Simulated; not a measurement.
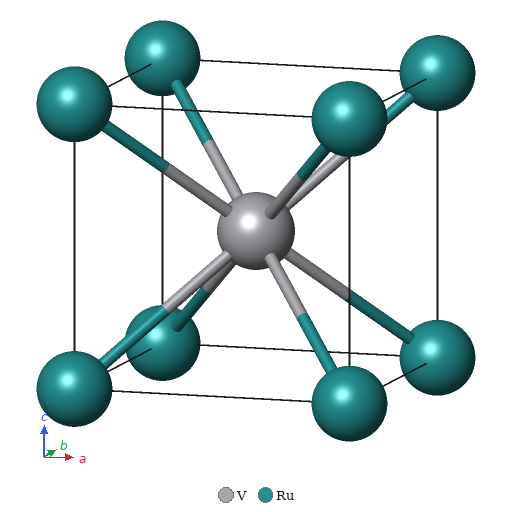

System: VRu, space group Pm-3m (No. 221). The picture shows the cell.

The given structure:
```xyz
2
Lattice="3.0000 0.0000 0.0000 0.0000 3.0000 0.0000 0.0000 0.0000 3.0000" Properties=species:S:1:pos:R:3 pbc="T T T"
V     1.5000    1.5000    1.5000
Ru    0.0000    0.0000    0.0000
```

How it was computed, with an electronic-structure code: homogeneous strain of a crystal along one Voigt pattern with engineering shear, fractional coordinates fixed, by plane-wave density functional theory with PAW datasets, free energies less that of the undisturbed cell; scalar-relativistic. Level: r2SCAN, collinear spin.

| setting | value |
| --- | --- |
| wave cutoff | 500 eV |
| k mesh | 16×16×16 |
| occupations | Gaussian |
| smearing width | 0.15 eV |
| k shift | (0, 0, 0) (mesh steps) |
| start | as given |
| strain pattern | (1, -1, 0, 0, 0, 0) (xx yy zz yz xz xy with engineering shear) |

What does the calculation give for the energy change and tensile stress summed over the strain pattern against strain? The strain takes the values −0.050, 0.000, 0.025, 0.075.

The energy rises on both sides of the starting structure, which is therefore a minimum along this path. The energy change is 35.99 meV/atom at strain −0.050 and 74.93 meV/atom at 0.075; the lowest computed point is at strain 0.000 (0.00 meV/atom). The tensile stress summed over the strain pattern rises from −15.3 GPa at strain −0.050 to 21.4 GPa at 0.075, and changes sign near 0.000.

```
strain  energy change (meV/atom)  tensile stress summed over the strain pattern (GPa)
-0.050                     35.99                                                -15.3
 0.000                      0.00                                                  0.0
 0.025                      9.82                                                  9.0
 0.075                     74.93                                                 21.4
```

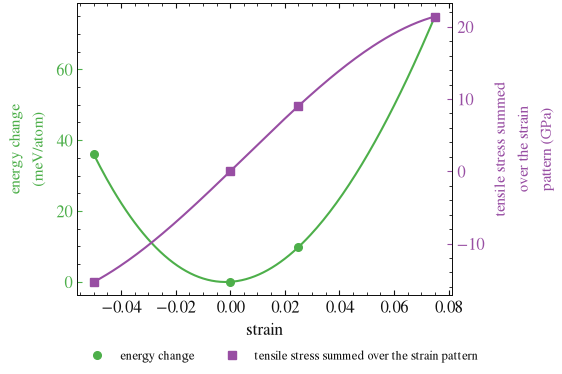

Keep in mind: reference crystal is not relaxed; state may not be the lowest.

Time and hardware: 4 of the runs behind this (r2SCAN single point; inputs of 2 atoms) needed 46 s to 3.7 min of wall time each, on one thread of Arm Neoverse V1. Launch command: `dft run input.yaml --threads 1 --pin off --max-ram 2560MiB --backend cpu --events-out ev --progress --plain --runs-dir out`. The hosts were shared, so the times are rough. The program was a development build.
